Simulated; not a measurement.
# Phonon dispersion of Ir₂P

Ir₂P, cubic, space group Fm3̄m (No. 225), with a = 5.532 Å. Frequencies computed with PBEsol from force constants that density-functional perturbation theory gave on 4 × 4 × 4 wavevectors (a plane-wave cutoff of 420 eV and 16 × 16 × 16 k-points), at the computed lattice constants.

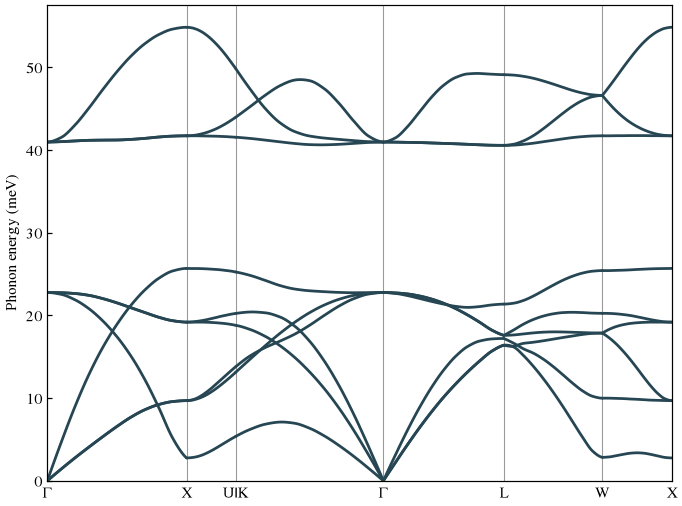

The primitive cell holds three atoms, which makes nine branches: three acoustic ones and six optical ones. The highest frequency on these lines is 54.9 meV, at X. Between 25.7 and 40.6 meV there are no modes; this gap parts the lower 6 branches from the upper 3 on these lines. The slopes of the acoustic branches next to Γ give speeds of sound towards X of 1.9 km/s for the two transverse waves and 6.2 km/s for the longitudinal one.

| point | frequencies (meV) |
| --- | --- |
| Γ | 0.0 (3×), 22.8 (3×), 41.0 (3×) |
| X | 2.8, 9.7 (2×), 19.2 (2×), 25.7, 41.7 (2×), 54.9 |
| U, K | 5.4, 13.1, 13.8, 18.8, 20.2, 25.3, 41.6, 44.0, 49.9 |
| L | 16.4 (2×), 17.2, 17.6 (2×), 21.4, 40.6 (2×), 49.1 |
| W | 2.8, 10.0, 17.9 (2×), 20.3, 25.4, 41.7, 46.6 (2×) |

The run (DFPT phonons, PBEsol, PIr2, 3 atoms, k-mesh 16×16×16, cutoff 420 eV, q-mesh 4×4×4) took 21 min on 4 threads of Arm Neoverse V2, shared host.
